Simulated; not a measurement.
**C3H4S: a spread of methods and bases**

Aim: run C3H4S under a spread of inputs, and see what each costs and gives.

Computed with an electronic-structure code, Gaussian basis. Level: the settings change from run to run.

## (1) The molecule

An earlier PBE0-D4 in a triple-zeta def2 set relaxation fixed the geometry.

SMILES `C=C=CS`, 8 atoms, charge 0, spin multiplicity 1.

Atoms are counted from 1 here; the program's logs count them from 0.

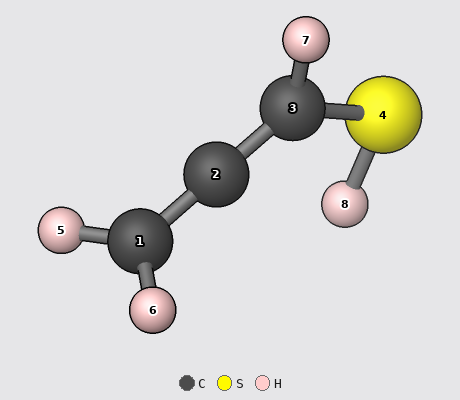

The structure; carbon dark grey, sulfur yellow, hydrogen pink; atoms are numbered from 1 in the order of the file.

As a file:

```xyz
8
charge 0, multiplicity 1
C    -0.5615    1.3762   -0.4782
C     0.1717    0.3771   -0.0846
C     0.8966   -0.6273    0.3091
S     0.3354   -2.2581    0.6582
H    -0.7310    1.5727   -1.5333
H    -1.0260    2.0526    0.2340
H     1.9662   -0.5134    0.4567
H    -0.9593   -2.0367    0.3820
```

## (2) PBE0/6-31G*

Options: charge +1, multiplicity 2, atoms shaken by 0.03 Å, density fitting with cc-pVTZ-jkfit.

The input, in.yaml:

```yaml
crystal:
  periodic: [false, false, false]
  atoms:
    - {symbol: C, position_ang: [-0.556026, 1.389696, -0.509171]}
    - {symbol: C, position_ang: [0.152522, 0.381351, -0.097376]}
    - {symbol: C, position_ang: [0.861936, -0.644367, 0.333895]}
    - {symbol: S, position_ang: [0.365286, -2.298893, 0.663418]}
    - {symbol: H, position_ang: [-0.731818, 1.582021, -1.555957]}
    - {symbol: H, position_ang: [-1.057994, 2.066517, 0.210242]}
    - {symbol: H, position_ang: [2.015110, -0.482895, 0.483107]}
    - {symbol: H, position_ang: [-1.018308, -2.011705, 0.359166]}
basis:
  gaussian: {orbitals: "6-31G*", fitting: {mean_field: cc-pVTZ-jkfit}}
total_charge: 1
magnetization: {spin_polarized: true, initial_magnetization: 1}
hamiltonian: {xc: {name: PBE0}}
```

On the command line:

```sh
$ dft run in.yaml --threads 2 --pin off --events-out ev --progress --plain --max-ram 4352MiB
```

Standard output:

```text
Functional definition: PBE0
  name "PBE0"
  cite "Adamo & Barone, J. Chem. Phys. 110, 6158 (1999) doi:10.1063/1.478522"
  cite "Perdew, Burke & Ernzerhof, Phys. Rev. Lett. 77, 3865 (1996) doi:10.1103/PhysRevLett.77.3865"
  parent pbe
  parameter a = 0.25
  parameter kappa = 0.804
  parameter beta = 0.06672455060314922
  exchange = (1 - a)*pbe_x(kappa = kappa, mu = beta*pi^2/3) + a*exact_x
  correlation = pbe_c(beta = beta)
478 factors; integrals over basis functions are off by at most 1.6e-1 eV
mean field evaluation 1: about -13983.4249 eV, gradient 4.0e1 eV
mean field evaluation 2: about -13932.7416 eV, gradient 8.6e1 eV
mean field evaluation 4: about -13992.3304 eV, gradient 7.9e0 eV
mean field evaluation 8: about -13992.6678 eV, gradient 2.5e-1 eV
mean field evaluation 16: about -13992.6679 eV, gradient 7.6e-4 eV
mean field -13992.66791190 eV, -514.2210611912 hartree, gradient 4.7e-5 eV, S^2 0.759536; 2 other end points of the search recorded, 0 dependent functions left out
reference -13992.66793219 eV, -514.2210619368 hartree; 19, 18 occupied and 53, 54 virtual orbitals, 478 factors
Total energy: -13992.66793219 eV, -514.2210619368 hartree
```

Wall time 1.4 s (2 threads of Arm Neoverse V2, shared host).

⟨S²⟩ 0.760.

## (3) SPW92/def2-TZVP

Options: relativity set to none.

The input, in.yaml:

```yaml
crystal:
  periodic: [false, false, false]
  atoms:
    - {symbol: C, position_ang: [-0.561512, 1.376158, -0.478204]}
    - {symbol: C, position_ang: [0.171717, 0.377138, -0.084583]}
    - {symbol: C, position_ang: [0.896571, -0.627309, 0.309122]}
    - {symbol: S, position_ang: [0.335406, -2.258149, 0.658224]}
    - {symbol: H, position_ang: [-0.730995, 1.572678, -1.533269]}
    - {symbol: H, position_ang: [-1.025958, 2.052598, 0.234002]}
    - {symbol: H, position_ang: [1.966242, -0.513364, 0.456697]}
    - {symbol: H, position_ang: [-0.959271, -2.036749, 0.382010]}
basis:
  gaussian: {orbitals: def2-TZVP}
hamiltonian: {xc: {name: SPW92}, pseudopotentials: {relativity: none}}
```

The command is unchanged.

Standard output:

```text
Functional definition: SPW92
  name "SPW92"
  cite "Dirac, Proc. Camb. Phil. Soc. 26, 376 (1930) doi:10.1017/S0305004100016108"
  cite "Slater, Phys. Rev. 81, 385 (1951) doi:10.1103/PhysRev.81.385"
  cite "Perdew & Wang, Phys. Rev. B 45, 13244 (1992) doi:10.1103/PhysRevB.45.13244"
  exchange = slater_x
  correlation = pw_c
977 factors; their error is unknown
mean field evaluation 1: about -13929.3147 eV, gradient 7.6e1 eV
mean field evaluation 2: about -13833.4447 eV, gradient 1.7e2 eV
mean field evaluation 4: about -13941.5151 eV, gradient 3.3e1 eV
mean field evaluation 8: about -13944.1984 eV, gradient 3.0e-1 eV
mean field evaluation 16: about -13944.1764 eV, gradient 7.0e-4 eV
mean field -13944.17644067 eV, -512.4390324925 hartree, gradient 6.1e-5 eV, S^2 0.000000; 0 other end points of the search recorded, 0 dependent functions left out
reference -13944.17647478 eV, -512.4390337460 hartree; 19, 19 occupied and 135, 135 virtual orbitals, 977 factors
Total energy: -13944.17647478 eV, -512.4390337460 hartree
```

Run time: 0.85 s. Hardware: 2 threads of Arm Neoverse V2, shared host.

## (4) PBE0-DH/def2-mTZVP

This run has atoms shaken by 0.15 Å, finite nuclei.

The input, in.yaml:

```yaml
crystal:
  periodic: [false, false, false]
  atoms:
    - {symbol: C, position_ang: [-0.388004, 1.241599, -0.496696]}
    - {symbol: C, position_ang: [0.333787, 0.680917, -0.116914]}
    - {symbol: C, position_ang: [0.938939, -0.699631, 0.290280]}
    - {symbol: S, position_ang: [0.441385, -2.047749, 0.738667]}
    - {symbol: H, position_ang: [-0.798446, 1.765574, -1.544223]}
    - {symbol: H, position_ang: [-0.762287, 1.986951, 0.101833]}
    - {symbol: H, position_ang: [1.936474, -0.332651, 0.440469]}
    - {symbol: H, position_ang: [-1.088865, -1.986677, 0.441533]}
basis:
  gaussian: {orbitals: def2-mTZVP, nuclear_model: gaussian}
hamiltonian: {xc: {name: PBE0-DH}}
output: {forces: true}
```

Launched as before.

Standard output, shortened:

```text
Functional definition: PBE0-DH
  name "PBE0-DH"
  cite "Brémond & Adamo, J. Chem. Phys. 135, 024106 (2011) doi:10.1063/1.3604569"
  cite "Perdew, Burke & Ernzerhof, Phys. Rev. Lett. 77, 3865 (1996) doi:10.1103/PhysRevLett.77.3865"
[...]
863 factors; integrals over basis functions are off by at most 1.1e-3 eV
[...]
mean field -13989.17867816 eV, -514.0928342166 hartree, gradient 2.1e-6 eV, S^2 0.000000; 0 other end points of the search recorded, 0 dependent functions left out; unrestricted orbitals would lower it
8 core orbitals not correlated: weight in the atoms' cores, before any rotation towards them, 1.000 or more for the frozen orbitals, at most 0.000 for the correlated occupied ones
reference -13989.17869745 eV, -514.0928349253 hartree; 11, 11 occupied and 72, 72 virtual orbitals, 863 factors
second order -18.77156606 eV of doubles, -0.00000000 eV of singles
[...]
Total energy: -13991.52514320 eV, -514.1790652164 hartree
Atom 0 at    -0.388004     1.241599    -0.496696 Å, force   -36.399885    32.584410   -22.484997 eV/Å
Atom 1 at     0.333787     0.680917    -0.116914 Å, force    37.536637   -39.239095    20.724220 eV/Å
Atom 2 at     0.938939    -0.699631     0.290280 Å, force     1.898727    16.810977    -4.936395 eV/Å
Atom 3 at     0.441385    -2.047749     0.738667 Å, force    -6.418672    -8.579490     2.517656 eV/Å
Atom 4 at    -0.798446     1.765574    -1.544223 Å, force     0.975044    -2.245694     1.380533 eV/Å
Atom 5 at    -0.762287     1.986951     0.101833 Å, force    -1.811987     2.151310     2.023227 eV/Å
Atom 6 at     1.936474    -0.332651     0.440469 Å, force     0.982687    -1.481264     0.345194 eV/Å
Atom 7 at    -1.088865    -1.986677     0.441533 Å, force     3.237450    -0.001153     0.430561 eV/Å
Dipole moment:    -0.199757     0.128011    -0.004361 e Å
```

Run time: 3.7 s. Hardware: 2 threads of Arm Neoverse V2, shared host.

Largest force 58.122 eV/Å, dipole 1.14 D.

## (5) BLYP/aug-cc-pVDZ

Set apart from the defaults: D3(BJ) dispersion, the search for lower states set to full.

The input, in.yaml:

```yaml
crystal:
  periodic: [false, false, false]
  atoms:
    - {symbol: C, position_ang: [-0.561512, 1.376158, -0.478204]}
    - {symbol: C, position_ang: [0.171717, 0.377138, -0.084583]}
    - {symbol: C, position_ang: [0.896571, -0.627309, 0.309122]}
    - {symbol: S, position_ang: [0.335406, -2.258149, 0.658224]}
    - {symbol: H, position_ang: [-0.730995, 1.572678, -1.533269]}
    - {symbol: H, position_ang: [-1.025958, 2.052598, 0.234002]}
    - {symbol: H, position_ang: [1.966242, -0.513364, 0.456697]}
    - {symbol: H, position_ang: [-0.959271, -2.036749, 0.382010]}
basis:
  gaussian: {orbitals: aug-cc-pVDZ}
hamiltonian: {xc: {name: BLYP}, dispersion: d3bj}
scf: {lower_state_search: full}
output: {forces: true}
```

The command is unchanged.

Standard output, shortened:

```text
Functional definition: BLYP
  name "BLYP"
  cite "Becke, Phys. Rev. A 38, 3098 (1988) doi:10.1103/PhysRevA.38.3098"
  cite "Lee, Yang & Parr, Phys. Rev. B 37, 785 (1988) doi:10.1103/PhysRevB.37.785"
[...]
1280 factors; their error is unknown
[...]
mean field -14008.57567888 eV, -514.8056608451 hartree, gradient 2.7e-5 eV, S^2 0.000000; 1 other end points of the search recorded, 0 dependent functions left out
[...]
reference -14008.57613007 eV, -514.8056774263 hartree; 19, 19 occupied and 113, 113 virtual orbitals, 1280 factors
Total energy: -14008.91808077 eV, -514.8182438826 hartree
Atom 0 at    -0.561512     1.376158    -0.478204 Å, force    -0.458010     0.609178    -0.241881 eV/Å
Atom 1 at     0.171717     0.377138    -0.084583 Å, force     0.056261     0.014214     0.005771 eV/Å
Atom 2 at     0.896571    -0.627309     0.309122 Å, force     0.594181    -0.087398     0.122800 eV/Å
Atom 3 at     0.335406    -2.258149     0.658224 Å, force     0.302597    -1.061058     0.338636 eV/Å
Atom 4 at    -0.730995     1.572678    -1.533269 Å, force    -0.112328     0.135756    -0.447007 eV/Å
Atom 5 at    -1.025958     2.052598     0.234002 Å, force    -0.230794     0.328415     0.263566 eV/Å
Atom 6 at     1.966242    -0.513364     0.456697 Å, force     0.470253    -0.007273     0.080467 eV/Å
Atom 7 at    -0.959271    -2.036749     0.382010 Å, force    -0.622160     0.068168    -0.122352 eV/Å
Dipole moment:    -0.092661     0.159108    -0.058672 e Å
```

Wall time 2.8 s (2 threads of Arm Neoverse V2, shared host).

Largest force 1.154 eV/Å, dipole 0.93 D.

## (6) PBE0-DH/aug-pcseg-2

Set apart from the defaults: charge -1, multiplicity 2, density fitting with def2-universal-jkfit.

Changes to in.yaml since step 5:

```diff
@@ -12,5 +12,6 @@
 basis:
-  gaussian: {orbitals: aug-cc-pVDZ}
-hamiltonian: {xc: {name: BLYP}, dispersion: d3bj}
-scf: {lower_state_search: full}
+  gaussian: {orbitals: aug-pcseg-2, fitting: {mean_field: def2-universal-jkfit}}
+total_charge: -1
+magnetization: {spin_polarized: true, initial_magnetization: 1}
+hamiltonian: {xc: {name: PBE0-DH}}
 output: {forces: true}
```

The command is unchanged.

Standard output, shortened:

```text
Functional definition: PBE0-DH
  name "PBE0-DH"
  cite "Brémond & Adamo, J. Chem. Phys. 135, 024106 (2011) doi:10.1063/1.3604569"
  cite "Perdew, Burke & Ernzerhof, Phys. Rev. Lett. 77, 3865 (1996) doi:10.1103/PhysRevLett.77.3865"
[...]
425 factors; integrals over basis functions are off by at most 1.2e0 eV
[...]
mean field -13999.95406749 eV, -514.4888224707 hartree, gradient 2.6e-6 eV, S^2 0.750045; 11 other end points of the search recorded, 0 dependent functions left out
8 core orbitals not correlated: weight in the atoms' cores, before any rotation towards them, 1.000 or more for the frozen orbitals, at most 0.000 for the correlated occupied ones
reference -13999.95408874 eV, -514.4888232514 hartree; 12, 11 occupied and 260, 261 virtual orbitals, 425 factors
second order -22.08974387 eV of doubles, -0.00000000 eV of singles
[...]
Total energy: -14002.71530672 eV, -514.5902961406 hartree
Atom 0 at    -0.561512     1.376158    -0.478204 Å, force     0.056017     0.018379     0.004284 eV/Å
Atom 1 at     0.171717     0.377138    -0.084583 Å, force    -0.053011    -0.036236     0.001234 eV/Å
Atom 2 at     0.896571    -0.627309     0.309122 Å, force     0.153859     0.171342    -0.020973 eV/Å
Atom 3 at     0.335406    -2.258149     0.658224 Å, force    -0.100845     0.025359    -0.023665 eV/Å
Atom 4 at    -0.730995     1.572678    -1.533269 Å, force     0.011858    -0.037019     0.147909 eV/Å
Atom 5 at    -1.025958     2.052598     0.234002 Å, force     0.053149    -0.104306    -0.098794 eV/Å
Atom 6 at     1.966242    -0.513364     0.456697 Å, force    -0.189488    -0.014287    -0.027733 eV/Å
Atom 7 at    -0.959271    -2.036749     0.382010 Å, force     0.068462    -0.023232     0.017739 eV/Å
Dipole moment:     1.537280    -2.179732     0.848270 e Å
```

It took 93 s on 2 threads of Arm Neoverse V2, shared host; peak memory 1.1 GiB.

Largest force 0.231 eV/Å, ⟨S²⟩ 0.750.

(Part 1 of 2 ends here.)
